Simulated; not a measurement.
# SrZn2 (Imma): relaxation for a chemical potential

A reference phase for chemical potentials: SrZn2 (Imma).

Method: plane-wave PAW DFT, r2SCAN; relaxation of a reference phase for chemical potentials; PAW set soft_1.

**1. The structure**

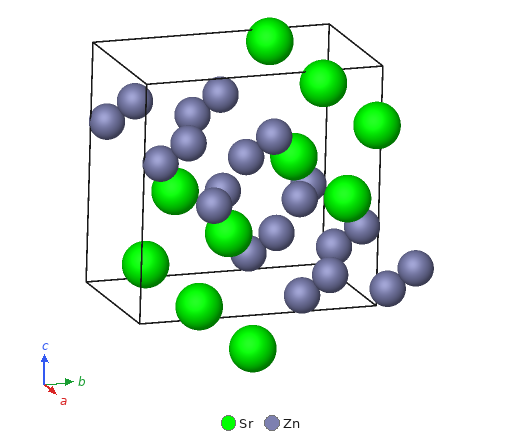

The cell as given, slightly off an axis (strontium green, zinc blue). 2×1×1 cells are drawn. This picture shows the conventional cell, with its axes. Some periodic images of atoms are drawn too.

**2. Reference phase**

Lattice and positions are set free, within the symmetry that the program keeps.

Input file r2scan/input.yaml:

```yaml
crystal:
  lattice:
    - [-2.370152, 3.8647493, 3.8303729]
    - [2.370152, -3.8647493, 3.8303729]
    - [2.370152, 3.8647493, -3.8303729]
  atoms:
    - { symbol: Sr, position: [0.3034711, 0.0534711, 0.25] }
    - { symbol: Sr, position: [0.6965289, 0.9465289, 0.75] }
    - { symbol: Zn, position: [0.73248883, 0.6635855, 0.06890333] }
    - { symbol: Zn, position: [0.26751117, 0.3364145, 0.93109667] }
    - { symbol: Zn, position: [0.09468217, 0.6635855, 0.43109667] }
    - { symbol: Zn, position: [0.90531783, 0.3364145, 0.56890333] }
basis:
  ecutwfc: 500
  xc_grid: 2
hamiltonian:
  xc: r2scan
  pseudopotentials: { kind: paw, paw: { folder: soft_1 } }
kpoints:
  mp_grid: { grid: [10, 10, 10] }
scf:
  occupations: { method: fermi_dirac, width: 0.05 }
  max_iter: 150
output:
  forces: true
  stress: true
relax:
  f_tol: 0.01
  max_steps: 60
  cell: {}
checkpoint:
  write: "../r2scan.run"
  compress: false
  write_wavefunctions: false
  write_every: 100000
```

Command:

```bash
$ dft run input.yaml --threads 4 --pin off --max-ram 6594MiB --backend cpu --events-out ev --progress --plain --runs-dir out
```

Numbers of over 12 decimals in the logs are rounded to 6 here.

Log:

```text
[... repeated set-up lines and file paths are left out, and long positions are rounded to six places ...]
Engine: dft, x86_64-unknown-linux-gnu
Pseudopotentials: kind: paw
Pseudopotential: Sr, paw, valence charge 10, recommended cutoff 500 eV (meta_gga), soft_1/Sr.paw
Pseudopotential: Zn, paw, valence charge 12, recommended cutoff 500 eV (meta_gga), soft_1/Zn.paw
Functional definition: r2SCAN
  parameter k0 = 0.174
  parameter k1 = 0.065
  parameter a1 = 4.9479
  exchange = r2scan_x(k0 = k0, k1 = k1, a1 = a1)
  correlation = r2scan_c
Crystal: 6 atoms, lattice volume = 140.346 Å³
Basis set: ecut = 500 eV, 3583 PW (Γ), exchange–correlation on 90×90×90 points (8 copies of the dense FFT grid, shifted against one another)
Bands: 41, of which v1, the nominal top of the filled ones, is band 34 counted from 1 (33 counted from 0)
Symmetry: 8 space group operations
Space group: Imma (ITA 74), of the structure as read, at distance tolerance 5.2e-5 Å
k-points: 171 of 1000
Non-local potential: Sr, projectors of the file, l = 0: 3, l = 1: 2, l = 2: 2
Non-local potential: Zn, projectors of the file, l = 0: 2, l = 1: 2, l = 2: 3, l = 3: 1
PAW form: soft (Blöchl's): semilocal exchange-correlation on the pseudo side does not see the compensation charge
PAW frozen core: Sr, regenerated for the run's functional (the file was generated under x = pbe(κ = 0.804, μ = 0.219515), c = pbe(β = 0.066725))
PAW frozen core: Zn, regenerated for the run's functional (the file was generated under x = pbe(κ = 0.804, μ = 0.219515), c = pbe(β = 0.066725))
PAW one-centre angular grid: Sr, 302 points (default); XC on 160 Gauss nodes
PAW one-centre angular grid: Zn, 590 points (default); XC on 160 Gauss nodes
Initial density: superposition of atomic densities (chi_scale 0.1, normalization cell, long waves kept (reshape's long-wave potential 0.00 eV rms))
Initial wavefunctions: pseudopotential atomic-orbital guess
Functional: x = r2scan, c = r2scan; τ floored in thin density (d = 2e-4 eV/Å³)
SCF iter   1: F=—  HF=-20416.077132 eV  |F-HF|=—  |Δ(HF+E_count)|=         —  Δρ=6.91e-2  dr2=7.38e0  dr2_τ=9.96e-2  ethr=3.10e-3  ⟨swp⟩=11.3  Hψ=41131  notcnv=0  defer=3
preconditioner: auto → Kerker (q_TF=auto, 2.418 Å⁻¹)  [metal: Δε(μ)=0.008 eV  Ē_g=9.560 eV  σ=0.050 eV  W_gap=0.04  n_scr=36 (ndim 8)  ℏωp=25.1 eV  f_vac=0.000  D(μ)=3.76/eV (n_scr^D=16)]
SCF iter   2: F=—  HF=-20414.723035 eV  |F-HF|=—  |Δ(HF+E_count)|=    1.35e0  Δρ=2.63e-2  dr2=9.14e-1  dr2_τ=2.12e-2  ethr=3.10e-3  ⟨swp⟩=3.8  Hψ=15110  notcnv=0  defer=74
SCF iter   3: F=—  HF=-20414.498426 eV  |F-HF|=—  |Δ(HF+E_count)|=   2.25e-1  Δρ=1.41e-2  dr2=5.99e-1  dr2_τ=2.18e-3  ethr=1.34e-3  ⟨swp⟩=3.1  Hψ=14462  notcnv=0  defer=120
SCF iter   4: F=—  HF=-20414.450255 eV  |F-HF|=—  |Δ(HF+E_count)|=   4.82e-2  Δρ=8.42e-3  dr2=6.12e-2  dr2_τ=5.37e-4  ethr=8.81e-4  ⟨swp⟩=3.8  Hψ=13567  notcnv=0  defer=121
SCF iter   5: F=—  HF=-20414.468716 eV  |F-HF|=—  |Δ(HF+E_count)|=   1.85e-2  Δρ=1.42e-3  dr2=2.24e-3  dr2_τ=2.39e-4  ethr=8.99e-5  ⟨swp⟩=3.1  Hψ=14752  notcnv=0  defer=174
SCF iter   6: F=—  HF=-20414.469669 eV  |F-HF|=—  |Δ(HF+E_count)|=   9.52e-4  Δρ=5.32e-4  dr2=3.86e-4  dr2_τ=4.91e-6  ethr=3.29e-6  ⟨swp⟩=2.0  Hψ=12309  notcnv=0  defer=174
SCF iter   7: F=—  HF=-20414.469885 eV  |F-HF|=—  |Δ(HF+E_count)|=   2.16e-4  Δρ=1.05e-4  dr2=3.07e-5  dr2_τ=6.69e-7  ethr=5.68e-7  ⟨swp⟩=2.0  Hψ=12362  notcnv=0  defer=174
SCF iter   8: F=—  HF=-20414.469830 eV  |F-HF|=—  |Δ(HF+E_count)|=   5.49e-5  Δρ=5.14e-5  dr2=8.17e-6  dr2_τ=1.47e-7  ethr=4.52e-8  ⟨swp⟩=2.0  Hψ=12387  notcnv=0  defer=174
SCF iter   9: F=—  HF=-20414.469833 eV  |F-HF|=—  |Δ(HF+E_count)|=   2.56e-6  Δρ=1.96e-5  dr2=1.10e-6  dr2_τ=1.40e-8  ethr=1.20e-8  ⟨swp⟩=2.0  Hψ=12367  notcnv=0  defer=174
SCF iter  10: F=-20414.469833 eV  HF=-20414.469833 eV  |F-HF|=1.46e-8  |Δ(HF+E_count)|=   4.58e-8  Δρ=3.36e-6  dr2=2.27e-8  dr2_τ=1.05e-9  ethr=1.47e-10  ⟨swp⟩=4.0  Hψ=37274  notcnv=0
SCF 1 converged in 10 iterations: F = -20414.469833 eV  dr2 = 2.27e-8
  greatest PAW one-centre occupation: 0.989 electrons in one spin orbital (limit 2), on the Sr atom at site 1 (counted from 0), in its partial waves of l = 0
relax step   1: F+E_penalty+E_count = -20414.46983273 eV  Δ(F+E_penalty+E_count) = +0.000e0 eV  max|allowed force component| = 1.025e-2 eV/Å  Δτ_max = 0.0000 Å  P = -0.020 GPa  Ω = 140.346 Å³  (10 SCF iters, dr2 threshold 1.00e-7 eV, accepted)
[... the SCF cycles and remarks between the steps are left out from here to the last step ...]
relax step   2: F+E_penalty+E_count = -20414.46994484 eV  Δ(F+E_penalty+E_count) = -1.121e-4 eV  max|allowed force component| = 7.765e-3 eV/Å  Δτ_max = 0.0023 Å  P = +0.004 GPa  Ω = 140.284 Å³  energy of the carried Pulay correction = +1.273e-5 eV  (7 SCF iters, dr2 threshold 7.61e-9 eV, accepted)
Initial wavefunctions: pseudopotential atomic-orbital guess (no wavefunctions were taken with the density)
iter 1 solved again at ethr=8.14e-7 eV; its pass at ethr=3.10e-3 eV (dr2=5.53e-4 eV) is discarded
SCF iter   1: F=—  HF=-20414.470009 eV  |F-HF|=—  |Δ(HF+E_count)|=         —  Δρ=1.50e-6  dr2=3.03e-9  dr2_τ=7.29e-10  ethr=8.14e-7  ⟨swp⟩=3.7  Hψ=61699  notcnv=0
eigensolver tolerance schedule: the retry pair's looser diagonalisation over-reported the residual by 182419.72 of it (diagonalisation noise at an unbounded share of the residual, at the tolerance the schedule requests for it); [...]
SCF iter   2: F=—  HF=-20414.469932 eV  |F-HF|=—  |Δ(HF+E_count)|=   7.65e-5  Δρ=2.43e-6  dr2=4.33e-9  dr2_τ=8.57e-11  ethr=4.46e-12  ⟨swp⟩=4.9  Hψ=24293  notcnv=0
SCF iter   3: F=—  HF=-20414.469932 eV  |F-HF|=—  |Δ(HF+E_count)|=  7.17e-10  Δρ=1.08e-6  dr2=9.81e-10  dr2_τ=2.09e-11  ethr=4.46e-12  ⟨swp⟩=2.0  Hψ=10462  notcnv=0
SCF iter   4: F=—  HF=-20414.469932 eV  |F-HF|=—  |Δ(HF+E_count)|=  1.13e-10  Δρ=3.45e-7  dr2=9.34e-11  dr2_τ=6.53e-12  ethr=1.44e-12  ⟨swp⟩=2.0  Hψ=11469  notcnv=0
SCF iter   5: F=-20414.469932 eV  HF=-20414.469932 eV  |F-HF|=7.28e-12  |Δ(HF+E_count)|=  5.09e-11  Δρ=1.89e-7  dr2=3.70e-11  dr2_τ=3.41e-13  ethr=1.00e-12  ⟨swp⟩=5.0  Hψ=28414  notcnv=0
SCF 3 converged in 5 iterations: F = -20414.469932 eV  dr2 = 3.70e-11
relax step   3: F+E_penalty+E_count = -20414.46993221 eV  Δ(F+E_penalty+E_count) = +1.263e-5 eV  max|allowed force component| = 7.772e-3 eV/Å  Δτ_max = 0.0000 Å  P = +0.004 GPa  Ω = 140.284 Å³  stress off target by 3.75e-2 GPa  SCF on the basis re-selected at this cell (its energy is not comparable with the rows above)  (5 SCF iters)
basis re-selected at this cell: Δ(F+E_penalty+E_count) = +1.263e-5 eV, ΔP = -0.000 GPa vs the last step (what re-selecting the basis moved, of the pressure what is left beyond the Pulay correction that the steps carried, after the strain that the cell walked [...]
SCF converged after 5 iterations
Free energy (F): -20414.469932 eV
Harris-Foulkes:  -20414.469932 eV  (|F-HF|=7.28e-12)
Internal energy: -20414.442081 eV  (E = F + TS)
E sigma→0 (E₀):  -20414.456006 eV
Entropy (-TS):   -0.027852 eV (-4.642 meV/atom)
Fermi energy:    8.568400 eV
--- Per-component energies (eV) ---
  E_band       = -110.795346
  E_kinetic    = 1050.954716
  E_local      = -9550.449624  (includes V_loc(G=0)·N_el)
  E_nonlocal   = 3749.768898
  E_hartree    = 3482.761527
  E_xc         = -607.083535
  E_vxc        = -545.119437  (∫ρ·V_xc dr)
  E_paw        = -13075.820869  (= ΣΔE_a)
  E_vpaw       = -1811.285206  (= ΣTr[D̂ρ^β])
  E_aug_tail   = 0.000273  (compensation charges beyond the density's cutoff)
  E_vtau       = 29.812499  (kinetic-family band-sum trace: ∫τ·v_τ [+ j·A + Jᵃ·Aᵃ] dr)
  E_ewald      = -5463.550927
  E_core_change = -1.022540  (= ΣΔE_core)
  E_smearing   = -0.027852  (= −TS)
  E_closure    = 0.000000  (closes the sum)
  Σ components = -20414.469932   (vs F -20414.469932, Δ=0.00e0)
--- Forces (eV/Å), atoms counted from 1 ---
  atom   1  Sr    -0.00000000     0.00000000     0.00424851
  atom   2  Sr     0.00000000     0.00000000    -0.00424851
  atom   3  Zn    -0.00000000     0.00039763    -0.00777158
  atom   4  Zn     0.00000000    -0.00039763     0.00777158
  atom   5  Zn    -0.00000000    -0.00039763    -0.00777158
  atom   6  Zn     0.00000000     0.00039763     0.00777158
  max |Σ_I F_I| component: 1.39e-17 eV/Å
--- Stress (GPa, compression-positive) ---
        0.037473       0.000000       0.000000
        0.000000      -0.001558      -0.000000
        0.000000      -0.000000      -0.024305
  P = ⅓ Tr σ = 0.0039 GPa (0.039 kbar)
--- Relaxed structure (2 steps of the walk, 2 accepted, 1 SCFs on fresh bases) ---
  F+E_penalty+E_count = -20414.46993221 eV   max|allowed force component| = 7.772e-3 eV/Å   (the final SCF, on the basis selected at the relaxed cell)
  cell:  # Å, volume = 140.2836 Å³
    - [-2.371330, 3.862406, 3.829104]
    - [2.371330, -3.862406, 3.829104]
    - [2.371330, 3.862406, -3.829104]
  atoms:
    - { symbol: Sr, position: [0.303175, 0.053175, 0.250000] }
    - { symbol: Sr, position: [0.696825, 0.946825, 0.75] }
    - { symbol: Zn, position: [0.732397, 0.663432, 0.068965] }
    - { symbol: Zn, position: [0.267603, 0.336568, 0.931035] }
    - { symbol: Zn, position: [0.094467, 0.663432, 0.431035] }
    - { symbol: Zn, position: [0.905533, 0.336568, 0.568965] }
```

Run time: 54 s. Hardware: 4 threads of Intel Xeon Platinum 8375C at 2.90GHz (Ice Lake), shared host; peak memory 1.4 GiB; 3.5 min of CPU time.

Little changed from the start: no atom moved by 0.005 Å and no cell edge by 0.1 %.

Numbers from this step:

```yaml
energy_per_atom_on_the_program_s_zero: -3402.4093 eV
```

**3. What came out**

* formation energy from Sr (fcc) and Zn (hcp): -0.248 eV/atom
* volume per atom, start and end: 23.39 and 23.38 Å³
* cell vectors at the end, lengths: 5.933, 5.933, 5.933 Å

In words: The energy per atom is on the program's own zero and has a meaning only in differences between runs alike.

[Logs are printed without paths, hosts, clocks, repeated set-up lines and the standing remarks that a program may print on its own settings, such as how far it seeks lower states.]

[Elemental Th, Pa, Ac and Ra were run at their measured lattice, without relaxation.]

[Hosts, paths, dates, database ids (printed as entryN), source tags and the programs' standing remarks are cut or masked in the printed files.]
